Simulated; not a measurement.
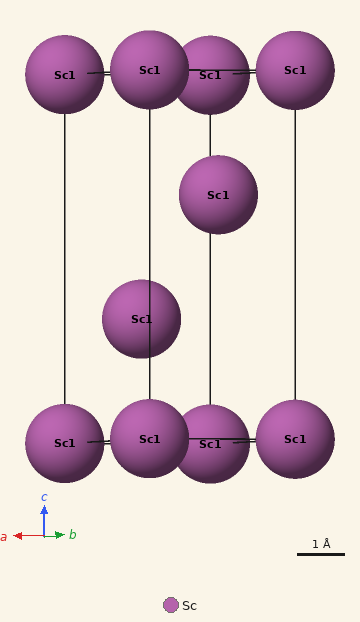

*The structure (spheres-only view of the cell 3 times as large as that of the calculation, set on its symmetry axes, seen at an oblique angle; atoms are numbered from 1 in the order of the input).*

# Field-gradient calculation of Sc

Sc (1 atom in the cell), computed with DFT, PBEsol, PAW with the program's default frozen-core files, scalar-relativistic, no spin polarisation.

The structure derives from an entry of the Crystallography Open Database. It belongs to a series of runs on one base structure; here: equal xy, yz and zx shear strains of +2 %, PAW files. Figures and captions count atoms from 1; the log counts them from 0 in places.

### Output
```
Engine: dft, x86_64-unknown-linux-gnu
Pseudopotentials: kind: paw
Pseudopotential: Sc, paw, valence charge 11, recommended cutoff 420 eV (normal), Sc.paw
Functional definition: PBEsol
  exchange = pbesol_x
  correlation = pbesol_c
Crystal: 1 atoms, lattice volume = 23.403 Å³
Basis set: ecut = 420 eV, 465 PW (Γ), exchange–correlation on 48×48×48 points (8 copies of the dense FFT grid, shifted against one another)
Bands: 10, of which v1, the nominal top of the filled ones, is band 6 counted from 1 (5 counted from 0)
Symmetry: 12 space group operations
Space group: R-3m (ITA 166), of the structure as read, at distance tolerance 2.9e-5 Å
k-points: 189 of 1728
Non-local potential: Sc, projectors of the file, l = 0: 3, l = 1: 2, l = 2: 3, l = 3: 1
PAW form: soft (Blöchl's): semilocal exchange-correlation on the pseudo side does not see the compensation charge
PAW frozen core: Sc, regenerated for the run's functional, and the local potential with it (the file was generated under x = pbe(κ = 0.804, μ = 0.2195149727645171), c = pbe(β = 0.06672455060314922))
PAW one-centre angular grid: Sc, 590 points (default); XC on 64 Gauss nodes
Initial density: superposition of atomic densities (neutral atoms: chi_scale 0, normalization atom), corrected by the library's trained network
Initial wavefunctions: pseudopotential atomic-orbital guess
Functional: x = pbesol(κ = 0.804, μ = 0.12345679012345678), c = pbesol(β = 0.046)
SCF iter   1: F=—  HF=-2111.323115 eV  |F-HF|=—  |Δ(HF+E_count)|=         —  Δρ=3.69e-3  dr2=2.48e-3  ethr=1.77e-3  ⟨swp⟩=4.3  Hψ=9801  notcnv=0
preconditioner: auto → none  [metal: Δε(μ)=0.021 eV  Ē_g=4.088 eV  σ=0.030 eV  W_gap=0.17  n_scr=2 (ndim 8)  ℏωp=13.3 eV  f_vac=0.000  D(μ)=1.76/eV (n_scr^D=14)  sad-step TF]
SCF iter   2: F=—  HF=-2111.321940 eV  |F-HF|=—  |Δ(HF+E_count)|=   1.17e-3  Δρ=1.48e-3  dr2=3.86e-4  ethr=2.25e-5  ⟨swp⟩=3.0  Hψ=4988  notcnv=0  defer=16
SCF iter   3: F=—  HF=-2111.321860 eV  |F-HF|=—  |Δ(HF+E_count)|=   8.02e-5  Δρ=2.47e-4  dr2=8.28e-6  ethr=3.51e-6  ⟨swp⟩=2.4  Hψ=3514  notcnv=0  defer=16
SCF iter   4: F=—  HF=-2111.321866 eV  |F-HF|=—  |Δ(HF+E_count)|=   6.06e-6  Δρ=6.37e-5  dr2=7.36e-7  ethr=7.53e-8  ⟨swp⟩=2.2  Hψ=2829  notcnv=0  defer=16
iter 5 did not close the SCF: its close was put off for the readings that it lacked (scf_convergence_deferred on its scf_iter line)
SCF iter   5: F=-2111.321866 eV  HF=-2111.321866 eV  |F-HF|=6.07e-10  |Δ(HF+E_count)|=   1.37e-7  Δρ=6.72e-6  dr2=3.69e-9  ethr=6.69e-9  ⟨swp⟩=2.7  Hψ=2970  notcnv=0  defer=16
SCF iter   6: F=-2111.321866 eV  HF=-2111.321866 eV  |F-HF|=9.09e-13  |Δ(HF+E_count)|=   1.64e-9  Δρ=4.00e-7  dr2=1.46e-11  ethr=3.35e-11  ⟨swp⟩=4.2  Hψ=7962  notcnv=0
SCF 1 converged in 6 iterations: F = -2111.321866 eV  dr2 = 1.46e-11
  greatest PAW one-centre occupation: 0.998 electrons in one spin orbital (limit 2), on the Sc atom at site 0 (counted from 0), in its partial waves of l = 0
SCF converged after 6 iterations
Free energy (F): -2111.321866 eV
Harris-Foulkes:  -2111.321866 eV  (|F-HF|=9.09e-13)
Internal energy: -2111.316484 eV  (E = F + TS)
E sigma→0 (E₀):  -2111.319175 eV
Entropy (-TS):   -0.005382 eV (-5.382 meV/atom)
Fermi energy:    9.815056 eV
--- Per-component energies (eV) ---
  E_band       = -160.722584
  E_kinetic    = 260.951379
  E_local      = -822.493421  (includes V_loc(G=0)·N_el)
  E_nonlocal   = 84.755712
  E_hartree    = 280.313976
  E_xc         = -103.200210
  E_vxc        = -128.367333  (∫ρ·V_xc dr)
  E_paw        = -932.204401  (= ΣΔE_a)
  E_vpaw       = -116.196908  (= ΣTr[D̂ρ^β])
  E_aug_tail   = 0.000010  (compensation charges beyond the density's cutoff)
  E_ewald      = -879.568554
  E_core_change = 0.129025  (= ΣΔE_core)
  E_smearing   = -0.005382  (= −TS)
  E_closure    = 0.000000  (closes the sum)
  Σ components = -2111.321866   (vs F -2111.321866, Δ=0.00e0)
--- Forces (eV/Å), atoms counted from 1 ---
  atom   1  Sc    -0.00000000     0.00000000     0.00000000
  max |Σ_I F_I| component: 1.64e-32 eV/Å
--- Stress (GPa, compression-positive) ---
        0.488685      -0.741346      -0.741346
       -0.741346       0.488685      -0.741346
       -0.741346      -0.741346       0.488685
  P = ⅓ Tr σ = 0.4887 GPa (4.887 kbar)
--- PAW observables at the nuclei: V_zz in 10²¹ V/m², potentials from the cell's mean, atoms counted from 1 ---
  atom   1  Sc V_zz =    -0.872675   η = 0.0000   by run symmetry: allowed
            electrostatic potential = -2368.987062 V   contact ρ = 48433.344209 e/Å³
--- Band table (eV; the first three rows and the last of 189) ---
  k-point 0: bands = ["-39.2732", "-17.7544", "-17.7350", "-17.7350", "4.5281", "11.2857", "11.5450", "11.5450", "12.9542", "12.9542"]
  k-point 1: bands = ["-39.2679", "-17.7725", "-17.7550", "-17.7399", "4.7146", "11.3107", "11.4442", "11.6254", "12.8960", "12.9009"]
  k-point 2: bands = ["-39.2535", "-17.8636", "-17.7670", "-17.7533", "5.2500", "11.0146", "11.5204", "11.7939", "12.8137", "12.8305"]
  k-point 188: bands = ["-39.2063", "-18.2011", "-17.7876", "-17.7876", "7.9150", "9.9481", "11.3934", "11.3934", "13.8806", "13.8806"]
```

### File rho_z.tsv
```
# z_ang	rho[e/angstrom^3]
# format = dft-planar-average/11
# lattice	0.045410000	2.293205000	2.293205000
# lattice	2.293205000	0.045410000	2.293205000
# lattice	2.293205000	2.293205000	0.045410000
# sites	1
# site	21	0.000000000	0.000000000	0.000000000
0.000000	1.069597e0
0.135142	1.039238e0
0.270283	9.493738e-1
0.405425	8.081336e-1
0.540567	6.370143e-1
0.675708	4.676444e-1
0.810850	3.283993e-1
0.945992	2.323447e-1
1.081133	1.758841e-1
1.216275	1.466254e-1
1.351416	1.325266e-1
1.486558	1.262070e-1
1.621700	1.243933e-1
1.756841	1.262070e-1
1.891983	1.325266e-1
2.027125	1.466254e-1
2.162266	1.758841e-1
2.297408	2.323447e-1
2.432550	3.283993e-1
2.567691	4.676444e-1
2.702833	6.370143e-1
2.837975	8.081336e-1
2.973116	9.493738e-1
3.108258	1.039238e0
```

### File v_z.tsv
```
# z_ang	v_es[eV]	v_tot[eV]
# format = dft-planar-average/11
# xc	pbesol
# density_cutoff_ev	1680
# datasets	Sc=:simpson_from_first_knot:soft:shift=-672976
# lattice	0.045410000	2.293205000	2.293205000
# lattice	2.293205000	0.045410000	2.293205000
# lattice	2.293205000	2.293205000	0.045410000
# sites	1
# site	21	0.000000000	0.000000000	0.000000000
0.000000	-4.050735e0	-1.600496e1
0.135142	-3.672006e0	-1.555766e1
0.270283	-2.589759e0	-1.427172e1
0.405425	-9.541133e-1	-1.230570e1
0.540567	1.016086e0	-9.896636e0
0.675708	3.074519e0	-7.318970e0
0.810850	5.000780e0	-4.835454e0
0.945992	6.660673e0	-2.642247e0
1.081133	8.024655e0	-8.380265e-1
1.216275	9.106798e0	5.395240e-1
1.351416	9.876043e0	1.445519e0
1.486558	1.030195e1	1.893080e0
1.621700	1.043346e1	2.016326e0
1.756841	1.030195e1	1.893080e0
1.891983	9.876043e0	1.445519e0
2.027125	9.106798e0	5.395240e-1
2.162266	8.024655e0	-8.380265e-1
2.297408	6.660673e0	-2.642247e0
2.432550	5.000780e0	-4.835454e0
2.567691	3.074519e0	-7.318970e0
2.702833	1.016086e0	-9.896636e0
2.837975	-9.541133e-1	-1.230570e1
2.973116	-2.589759e0	-1.427172e1
3.108258	-3.672006e0	-1.555766e1
```

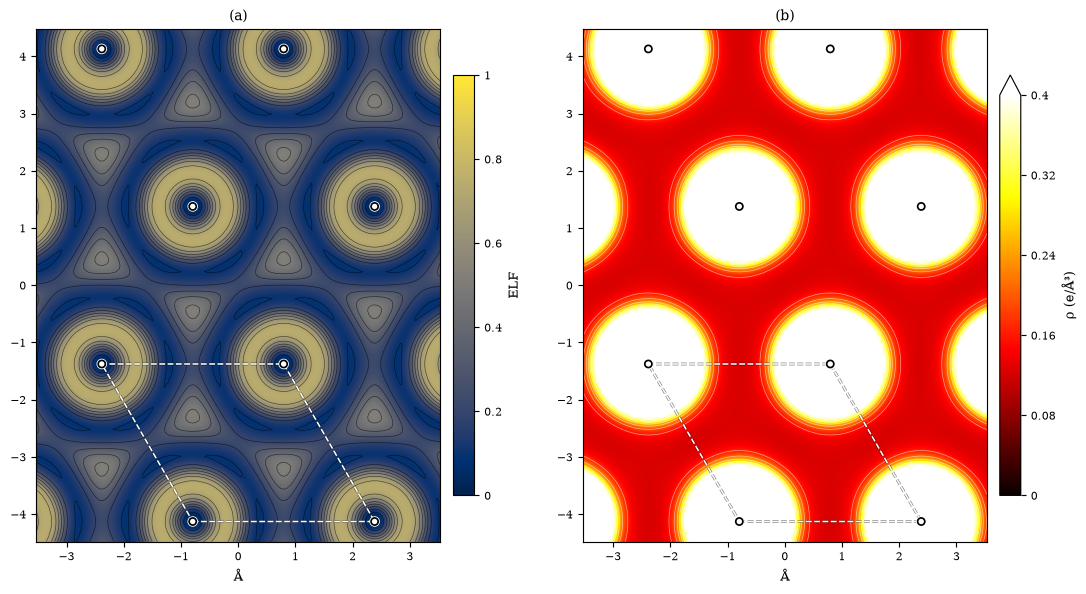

*(a) ELF; (b) valence pseudo-density on the (001) plane of the conventional cell. Circles mark the nuclei in the plane (Sc).*

The section cuts through Sc sites. Sc–Sc (3.18 Å): the density is about 0.12 e/Å³ at the midpoint; the ELF is about 0.20 at the midpoint (no shared electron pair). Away from the nuclei the density in this plane falls to 0.12 e/Å³ at its lowest. The strong features right at Sc lie inside the PAW spheres (semicore, d or f shells) and say nothing about bonding. The fields are those of the smooth PAW valence density.

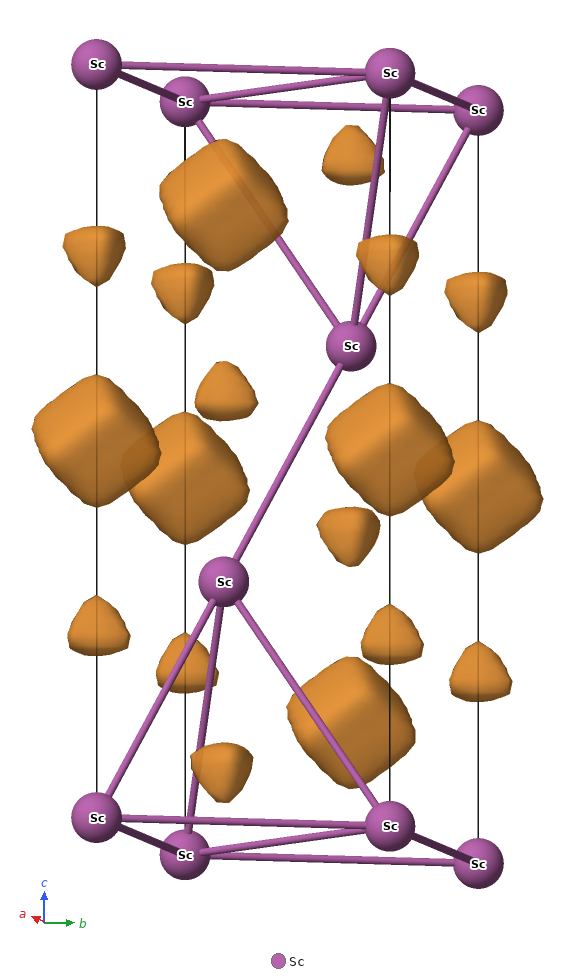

*Isosurface of the electron localisation function at 0.6 (orange), seen at an oblique angle. Core shells and regions of very low density are left out. Sticks mark near contacts. The outline is the cell set on symmetry axes.*

Along the contacts the grid gives the following. Sc–Sc (3.18 Å): the ELF is about 0.20 at the midpoint; no localised pair between them. Sc–Sc (3.24 Å): the ELF is about 0.25 at the midpoint (no localised pair between them).

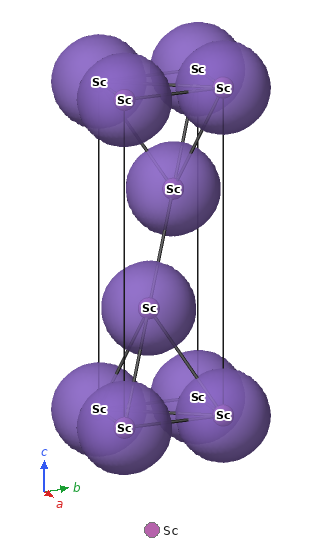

*Isosurface of the valence pseudo-density at 0.2 e/Å³ (purple), seen slightly off an axis. Sticks mark near contacts. The outline is the cell set on symmetry axes.*

At this value the density breaks into separate islands; it holds about 80 % of the electrons treated as valence (semicore included). It is pinched off along the Sc–Sc (3.18 Å) and Sc–Sc (3.24 Å) contacts. On the grid the lowest density along these lines, outside the cores, is 0.12 e/Å³ (Sc–Sc, 3.18 Å) and 0.12 e/Å³ (Sc–Sc, 3.24 Å).

The run was set up as follows.

### The input
```yaml
crystal:
  lattice:
    - [0.04541, 2.293205, 2.293205]
    - [2.293205, 0.04541, 2.293205]
    - [2.293205, 2.293205, 0.04541]
  atoms:
    - { symbol: Sc, position: [0.0, 0.0, 0.0] }
kpoints:
  mp_grid: { grid: [12, 12, 12] }
scf:
  occupations: { method: fermi_dirac, width: 0.03 }
hamiltonian:
  xc: pbesol
  pseudopotentials: { kind: paw }
output:
  forces: true
  stress: true
  eigenvalues: true
  efg: { contact_densities: true }
  write_density: true
  write_potential: true
  elf: true
  volumetric_format: npy
```

Command:
```bash
dft run input.yaml --threads 1 --pin off --max-ram 3072MiB --backend cpu --events-out ev --progress --plain --runs-dir out
```

### Results in brief

```csv
quantity,value
outcome,converged
space group (tolerance 0.01 Å),R-3m (166)
electrons treated,11
free energy,−2111.3219 eV
Fermi energy,9.815 eV
pressure,0.49 GPa
field gradient V_zz (10²¹ V/m²),Sc −0.87
largest force (length of the vector),under 0.001 eV/Å
hardware,"1 thread of Intel Xeon (Granite Rapids), 64 GiB of memory available, shared host"
wall time,2.7 s
peak memory,0.4 GiB
```
